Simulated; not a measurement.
Run report: C₃H₁₂Si, geometry relaxation (part 1 of 2)

The run: geometry relaxation of C₃H₁₂Si. Method and program: RKS PBE0-D4/def2-SVP.

The input holds or restrains some coordinates. Figures and captions count atoms from 1; the log counts them from 0 in places.

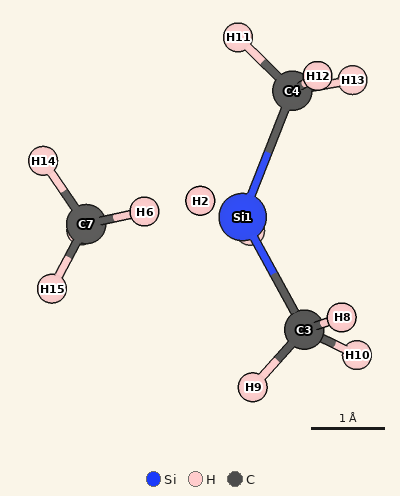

Fig. 1: The starting structure (ball-and-stick view, seen on its broad side; atoms are numbered from 1 in the order of the input). Bond lengths as drawn: C–H 1.08 to 1.34 Å, C–Si 1.89 Å and H–Si 1.50 Å.

**Input file**
```yaml
crystal:
  periodic: [false, false, false]
  atoms:
    - {symbol: Si, position_ang: [-0.415600, -0.069800, -0.012900]}
    - {symbol: H, position_ang: [1.575400, -0.239500, -0.749800]}
    - {symbol: C, position_ang: [-0.317600, -1.954300, 0.076100]}
    - {symbol: C, position_ang: [-0.726100, 0.908300, -1.599200]}
    - {symbol: H, position_ang: [-1.680700, 0.200300, 0.747800]}
    - {symbol: H, position_ang: [1.232100, 0.349300, 0.299000]}
    - {symbol: C, position_ang: [0.835700, 0.963800, 1.426500]}
    - {symbol: H, position_ang: [0.142400, -2.383500, -0.804000]}
    - {symbol: H, position_ang: [0.256300, -2.273900, 0.937500]}
    - {symbol: H, position_ang: [-1.310700, -2.377900, 0.171000]}
    - {symbol: H, position_ang: [-0.527900, 1.962900, -1.445300]}
    - {symbol: H, position_ang: [-0.115300, 0.572800, -2.426500]}
    - {symbol: H, position_ang: [-1.764900, 0.814800, -1.894200]}
    - {symbol: H, position_ang: [1.348500, 1.886200, 1.157000]}
    - {symbol: H, position_ang: [1.471600, 0.367500, 2.077700]}
    - {symbol: H, position_ang: [-0.003300, 1.273200, 2.039500]}
basis:
  gaussian: {orbitals: def2-SVP}
hamiltonian: {xc: pbe0, dispersion: d4}
relax: {f_tol: 0.04, max_steps: 150, escape_saddle: false, constraints: [{distance: [0, 6]}, {distance: [1, 5]}, {distance: [0, 1]}, {distance: [5, 6]}]}
```

Hardware: 8 threads of Arm Neoverse V1, 23 GiB of memory available, shared host.

Command:
```bash
dft run in.yaml --threads 8 --pin off --events-out ev --progress --plain --max-ram 19148MiB
```

**The program's output**
```
Functional definition: PBE0
  name "PBE0"
  cite "Adamo & Barone, J. Chem. Phys. 110, 6158 (1999) doi:10.1063/1.478522"
  cite "Perdew, Burke & Ernzerhof, Phys. Rev. Lett. 77, 3865 (1996) doi:10.1103/PhysRevLett.77.3865"
  parent pbe
  parameter a = 0.25
  parameter kappa = 0.804
  parameter beta = 0.06672455060314922
  exchange = (1 - a)*pbe_x(kappa = kappa, mu = beta*pi^2/3) + a*exact_x
  correlation = pbe_c(beta = beta)
1327 factors; integrals over basis functions are off by at most 3.6e-4 eV
mean field evaluation 1: about -11158.8571 eV, gradient 6.5e1 eV
mean field evaluation 2: about -11156.5461 eV, gradient 6.8e1 eV
mean field evaluation 4: about -11168.9349 eV, gradient 2.2e0 eV
mean field evaluation 8: about -11168.9579 eV, gradient 8.0e-2 eV
mean field evaluation 16: about -11168.9579 eV, gradient 2.6e-5 eV
mean field -11168.95788062 eV, -410.4516315213 hartree, gradient 2.6e-5 eV, S^2 0.000000; 0 other end points of the search recorded, 0 dependent functions left out
the calculation of the forces begins
reference -11168.95791207 eV, -410.4516326770 hartree; 22, 22 occupied and 98, 98 virtual orbitals, 1327 factors
relax step   1: F+E_penalty+E_count = -11169.22721170 eV  Δ(F+E_penalty+E_count) = +0.000e0 eV  max|allowed force component| = 7.018e-1 eV/Å  Δτ_max = 0.0000 Å  (25 SCF iters, accepted)
  distance Si 0 - C 6 held at 2.169321 Å   reaction = +5.8441e-1 eV/Å
  distance H 1 - H 5 held at 1.250808 Å   reaction = +1.5918e0 eV/Å
  distance Si 0 - H 1 held at 2.129765 Å   reaction = +2.0618e-1 eV/Å
  distance H 5 - C 6 held at 1.343875 Å   reaction = -7.8121e-1 eV/Å
these checks for a lower state are left out or cut short: starts, cluster_reference, orbital_swaps, neighbouring_geometries, increment
1327 factors; integrals over basis functions are off by at most 3.6e-4 eV
mean field -11169.03573359 eV, -410.4544925652 hartree, gradient 4.2e-5 eV, S^2 0.000000; 0 other end points of the search recorded, 0 dependent functions left out
[... from here on the field's lines of each further geometry are left out, up to the last ...]
relax step   2: F+E_penalty+E_count = -11169.30727926 eV  Δ(F+E_penalty+E_count) = -8.007e-2 eV  max|allowed force component| = 2.372e-1 eV/Å  Δτ_max = 0.0845 Å  (23 SCF iters, accepted)
relax step   3: F+E_penalty+E_count = -11169.31323649 eV  Δ(F+E_penalty+E_count) = -5.957e-3 eV  max|allowed force component| = 8.750e-2 eV/Å  Δτ_max = 0.0736 Å  (24 SCF iters, accepted)
relax step   4: F+E_penalty+E_count = -11169.31844636 eV  Δ(F+E_penalty+E_count) = -5.210e-3 eV  max|allowed force component| = 2.295e-2 eV/Å  Δτ_max = 0.0449 Å  (23 SCF iters, accepted)
relax step   5: F+E_penalty+E_count = -11169.31967406 eV  Δ(F+E_penalty+E_count) = -1.228e-3 eV  max|allowed force component| = 3.304e-2 eV/Å  Δτ_max = 0.0403 Å  (23 SCF iters, accepted)
relax step   6: F+E_penalty+E_count = -11169.32042947 eV  Δ(F+E_penalty+E_count) = -7.554e-4 eV  max|allowed force component| = 1.529e-1 eV/Å  Δτ_max = 0.0960 Å  (23 SCF iters, accepted)
relax step   7: F+E_penalty+E_count = -11169.32310149 eV  Δ(F+E_penalty+E_count) = -2.672e-3 eV  max|allowed force component| = 9.496e-2 eV/Å  Δτ_max = 0.0156 Å  (22 SCF iters, accepted)
relax step   8: F+E_penalty+E_count = -11169.33652896 eV  Δ(F+E_penalty+E_count) = -1.343e-2 eV  max|allowed force component| = 1.019e-1 eV/Å  Δτ_max = 0.2000 Å  (25 SCF iters, accepted)
relax step   9: F+E_penalty+E_count = -11169.32441605 eV  Δ(F+E_penalty+E_count) = +1.211e-2 eV  max|allowed force component| = 6.448e-1 eV/Å  Δτ_max = 0.1951 Å  (25 SCF iters, rejected (line search))
relax step  10: F+E_penalty+E_count = -11169.34398173 eV  Δ(F+E_penalty+E_count) = -7.453e-3 eV  max|allowed force component| = 6.322e-2 eV/Å  Δτ_max = 0.0975 Å  (22 SCF iters, accepted)
relax step  11: F+E_penalty+E_count = -11169.35096302 eV  Δ(F+E_penalty+E_count) = -6.981e-3 eV  max|allowed force component| = 1.926e-1 eV/Å  Δτ_max = 0.0980 Å  (22 SCF iters, accepted)
relax step  12: F+E_penalty+E_count = -11169.36581924 eV  Δ(F+E_penalty+E_count) = -1.486e-2 eV  max|allowed force component| = 4.594e-2 eV/Å  Δτ_max = 0.1500 Å  (23 SCF iters, accepted)
relax step  13: F+E_penalty+E_count = -11169.37236715 eV  Δ(F+E_penalty+E_count) = -6.548e-3 eV  max|allowed force component| = 1.026e-2 eV/Å  Δτ_max = 0.1189 Å  (22 SCF iters, accepted)
relax step  14: F+E_penalty+E_count = -11169.35267901 eV  Δ(F+E_penalty+E_count) = +1.969e-2 eV  max|allowed force component| = 6.443e-1 eV/Å  Δτ_max = 0.1952 Å  (25 SCF iters, rejected (line search))
relax step  15: F+E_penalty+E_count = -11169.37330198 eV  Δ(F+E_penalty+E_count) = -9.348e-4 eV  max|allowed force component| = 1.328e-1 eV/Å  Δτ_max = 0.0916 Å  (22 SCF iters, accepted)
relax step  16: F+E_penalty+E_count = -11169.37278255 eV  Δ(F+E_penalty+E_count) = +5.194e-4 eV  max|allowed force component| = 7.655e-2 eV/Å  Δτ_max = 0.0407 Å  (24 SCF iters, rejected (line search))
the calculation of the forces begins
reference -11169.10361594 eV, -410.4569871953 hartree; 22, 22 occupied and 98, 98 virtual orbitals, 1327 factors
relax step  17: F+E_penalty+E_count = -11169.37475711 eV  Δ(F+E_penalty+E_count) = -1.455e-3 eV  max|allowed force component| = 4.134e-3 eV/Å  Δτ_max = 0.0168 Å  (24 SCF iters, accepted)
```

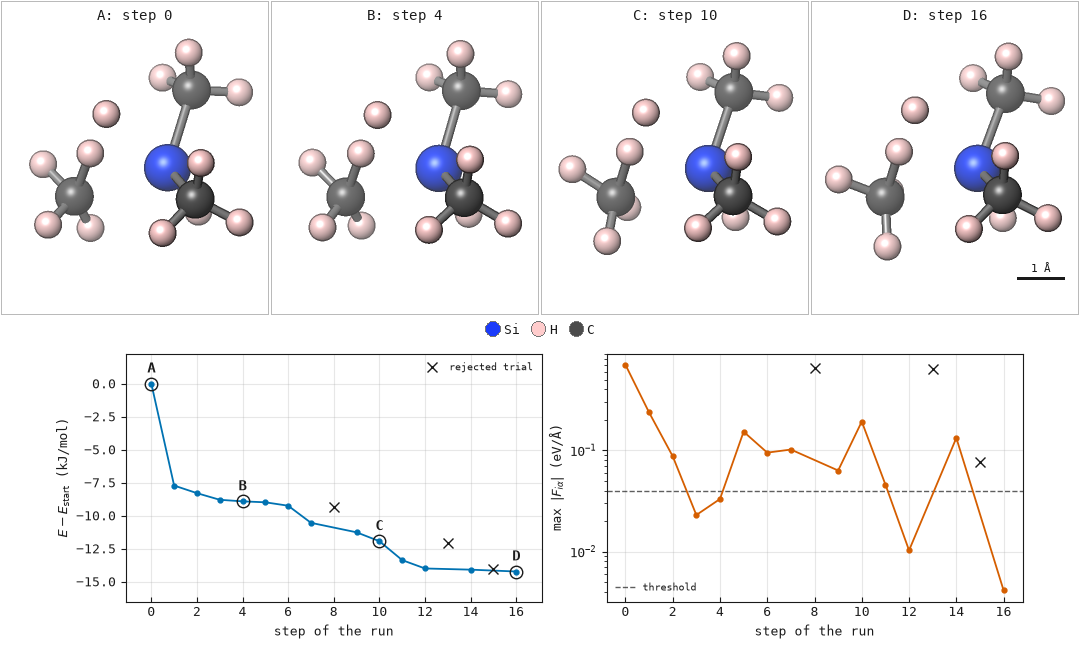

Fig. 2: Frames of the restrained relaxation (ball-and-stick view, seen at a tilt) above the curves, on which the letters mark them (the first geometry is step 0 here and step 1 in the log).

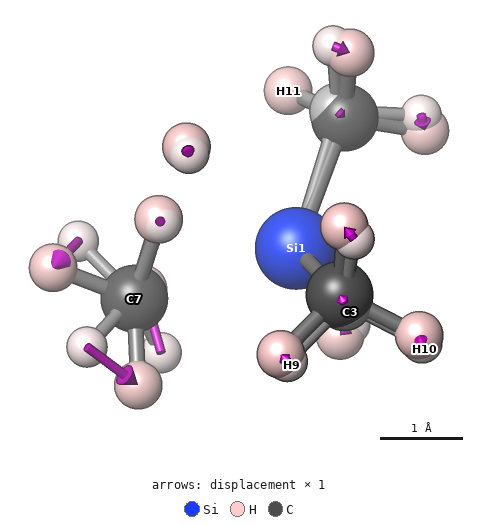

Fig. 3: Start (faint) and end (solid) with the displacements as pink arrows, at true length (ball-and-stick view, seen at a tilt). The two geometries are laid on each other by the best rigid fit. The energy falls by 14.2 kJ/mol in 16 geometry steps. Largest force component: 0.7 eV/Å at the start, 0.0041 eV/Å at the end. The line search rejected the trial steps at points 8, 13, 15 (counted from 0) and went back. H15 moves most after the best rigid fit: 0.91 Å. By element the largest moves are H 0.91 Å, C 0.13 Å, Si 0.02 Å. Among the contacts that change: Si1–H5 1.501 → 1.521 Å, Si1–C3 1.889 → 1.869 Å, C3–H10 1.084 → 1.102 Å, C7–H14 1.089 → 1.105 Å. Among the angles that change: H6–C7–H15 94.5° → 121.8°, H6–C7–H16 146.4° → 123.0°, H6–C7–H14 92.3° → 77.5°. (Atoms are counted from 1 in the order of the input.)

```
  distance Si 0 - C 6 held at 2.169321 Å   reaction = +7.7838e-1 eV/Å
  distance H 1 - H 5 held at 1.250808 Å   reaction = +1.1290e0 eV/Å
  distance Si 0 - H 1 held at 2.129765 Å   reaction = +3.6028e-1 eV/Å
  distance H 5 - C 6 held at 1.343875 Å   reaction = -9.3749e-1 eV/Å
1327 factors; integrals over basis functions are off by at most 1.1e-3 eV
mean field -11169.10358434 eV, -410.4569860343 hartree, gradient 3.3e-5 eV, S^2 0.000000; 1 other end points of the search recorded, 0 dependent functions left out
the calculation of the forces begins
reference -11169.10361594 eV, -410.4569871953 hartree; 22, 22 occupied and 98, 98 virtual orbitals, 1327 factors
Total energy: -11169.37478870 eV, -410.4669526106 hartree
Atom 0 at    -0.410361    -0.095434    -0.003000 Å, force     0.766200     0.386506     0.386700 eV/Å
Atom 1 at     1.565422    -0.086171    -0.798046 Å, force    -0.642614     0.471281     1.113146 eV/Å
Atom 2 at    -0.199937    -1.952253    -0.003755 Å, force     0.004134    -0.000296     0.001015 eV/Å
Atom 3 at    -0.834873     0.856485    -1.553965 Å, force     0.001207     0.002891    -0.000987 eV/Å
Atom 4 at    -1.595225     0.144347     0.920869 Å, force     0.003521    -0.000038    -0.001496 eV/Å
Atom 5 at     1.228290     0.439247     0.285836 Å, force     0.603587    -0.850452    -1.782322 eV/Å
Atom 6 at     0.801658     0.978511     1.440470 Å, force    -0.733143    -0.007590     0.287405 eV/Å
Atom 7 at     0.313219    -2.305065    -0.908135 Å, force     0.000230    -0.000316     0.000065 eV/Å
Atom 8 at     0.394948    -2.262687     0.869516 Å, force    -0.000336    -0.000813     0.000034 eV/Å
Atom 9 at    -1.190427    -2.428877     0.079884 Å, force     0.000056     0.001529    -0.000683 eV/Å
Atom 10 at    -0.537568     1.910717    -1.439877 Å, force    -0.000796     0.000294    -0.001263 eV/Å
Atom 11 at    -0.319310     0.451236    -2.434773 Å, force    -0.000326     0.001405     0.000667 eV/Å
Atom 12 at    -1.925890     0.831062    -1.709063 Å, force    -0.001189    -0.001672     0.000329 eV/Å
Atom 13 at     1.875189     1.241289     1.434992 Å, force     0.000228    -0.001250     0.000728 eV/Å
Atom 14 at     0.608938     0.363212     2.331590 Å, force    -0.002612    -0.000200    -0.001388 eV/Å
Atom 15 at     0.225828     1.914582     1.487655 Å, force     0.001855    -0.001278    -0.001951 eV/Å
Dipole moment:    -0.123893     0.090206     0.212563 e Å
```

**Trajectory as extended XYZ (Å, eV, eV/Å), 17 frames, from step=1 to step=17**
```
16
Properties=species:S:1:pos:R:3:forces:R:3 step=1 energy=-11169.22721
Si   -0.4156   -0.0698   -0.0129    0.4629   0.1168   0.0476
H     1.5754   -0.2395   -0.7498   -0.6180   0.7087   1.3293
C    -0.3176   -1.9543    0.0761    0.0814   0.7018  -0.2600
C    -0.7261    0.9083   -1.5992    0.3453  -0.5166   0.4525
H    -1.6807    0.2003    0.7478   -0.2207   0.1595   0.3089
H     1.2321    0.3493    0.2990    0.8802  -1.0937  -2.0403
C     0.8357    0.9638    1.4265   -0.8074  -0.0397   0.1299
H     0.1424   -2.3835   -0.8040    0.3704  -0.1600  -0.4987
H     0.2563   -2.2739    0.9375    0.3672  -0.1085   0.5233
H    -1.3107   -2.3779    0.1710   -0.6523  -0.0840   0.1351
H    -0.5279    1.9629   -1.4453    0.1220   0.5897   0.1751
H    -0.1153    0.5728   -2.4265    0.4404  -0.2052  -0.3977
H    -1.7649    0.8148   -1.8942   -0.6722  -0.0828   0.0181
H     1.3485    1.8862    1.1570    0.2583   0.2451  -0.3271
H     1.4716    0.3675    2.0777    0.3135  -0.3661   0.0906
H    -0.0033    1.2732    2.0395   -0.6710   0.1349   0.3135
16
Properties=species:S:1:pos:R:3:forces:R:3 step=2 energy=-11169.30728
Si   -0.4565   -0.0689   -0.0070    0.7542   0.3216   0.4384
H     1.5312   -0.2730   -0.7439   -0.4492   0.8531   1.3670
C    -0.2976   -1.9404    0.0630   -0.1366   0.2372  -0.0851
C    -0.7105    0.8997   -1.5969    0.0069  -0.1996   0.1818
H    -1.6924    0.2456    0.8182   -0.0907  -0.0562  -0.0703
H     1.2085    0.3415    0.2966    0.7849  -1.2541  -2.1788
C     0.8114    0.9574    1.4231   -0.7947   0.0877   0.2585
H     0.1876   -2.3516   -0.8287    0.0533   0.0115  -0.0820
H     0.2935   -2.2377    0.9381    0.0712  -0.0051   0.1211
H    -1.3003   -2.3737    0.1683   -0.1468  -0.0955   0.0538
H    -0.4910    1.9613   -1.4264    0.0151   0.1327   0.0406
H    -0.0834    0.5443   -2.4208    0.0764  -0.0596  -0.0353
H    -1.7682    0.8205   -1.8800   -0.1637   0.0318  -0.0317
H     1.3464    1.8634    1.1042    0.0611   0.0114  -0.0388
H     1.4589    0.3301    2.0502    0.0671  -0.0546  -0.0001
H    -0.0376    1.2819    2.0422   -0.1085   0.0377   0.0609
16
Properties=species:S:1:pos:R:3:forces:R:3 step=3 energy=-11169.31324
Si   -0.4441   -0.0741   -0.0061    0.5136   0.4507   0.4759
H     1.5386   -0.2056   -0.7726   -0.4434   0.6294   1.4847
C    -0.3095   -1.9416    0.0621    0.0359   0.0521  -0.0240
C    -0.7075    0.8872   -1.5915   -0.0380  -0.0392   0.0147
H    -1.7034    0.2257    0.7962    0.0052  -0.0170  -0.0103
H     1.2227    0.3448    0.3053    0.7018  -1.1190  -2.2976
C     0.8133    0.9597    1.4279   -0.8460   0.0381   0.3503
H     0.1736   -2.3501   -0.8361   -0.0038  -0.0023   0.0231
H     0.2919   -2.2357    0.9371   -0.0093  -0.0204  -0.0101
H    -1.3166   -2.3752    0.1803    0.0381   0.0220   0.0027
H    -0.4762    1.9510   -1.4206   -0.0024  -0.0093  -0.0129
H    -0.0818    0.5203   -2.4160   -0.0237   0.0152   0.0188
H    -1.7734    0.8200   -1.8672    0.0152   0.0245   0.0042
H     1.3628    1.8583    1.1052   -0.0001  -0.0373  -0.0033
H     1.4539    0.3223    2.0564    0.0027   0.0281   0.0055
H    -0.0444    1.2931    2.0398    0.0543  -0.0155  -0.0216
16
Properties=species:S:1:pos:R:3:forces:R:3 step=4 energy=-11169.31845
Si   -0.4479   -0.0732   -0.0082    0.5484   0.3765   0.5414
H     1.5421   -0.2400   -0.7484   -0.4733   0.7752   1.4037
C    -0.2975   -1.9377    0.0555   -0.0009   0.0055  -0.0029
C    -0.7146    0.8895   -1.5899    0.0015   0.0031   0.0152
H    -1.7084    0.2129    0.7940   -0.0086   0.0051   0.0047
H     1.2162    0.3539    0.3030    0.7326  -1.2176  -2.2392
C     0.8052    0.9603    1.4297   -0.7840   0.0789   0.2738
H     0.1701   -2.3448   -0.8508    0.0020   0.0008  -0.0011
H     0.3228   -2.2306    0.9172    0.0041  -0.0045   0.0014
H    -1.2976   -2.3788    0.1946    0.0008  -0.0013   0.0003
H    -0.4590    1.9486   -1.4274    0.0045   0.0037  -0.0022
H    -0.1062    0.5100   -2.4205   -0.0059  -0.0032  -0.0100
H    -1.7840    0.8463   -1.8523   -0.0035   0.0015  -0.0032
H     1.3906    1.8366    1.1084    0.0023  -0.0129   0.0009
H     1.4175    0.3148    2.0765   -0.0102  -0.0134   0.0073
H    -0.0495    1.3324    2.0189   -0.0097   0.0027   0.0099
```

Time and hardware: the PBE0-D4/def2-SVP run behind this (16 atoms in its input) took 17 s (wall time) on 8 threads of Arm Neoverse V1. The machine was shared with other jobs. The program was a development build.
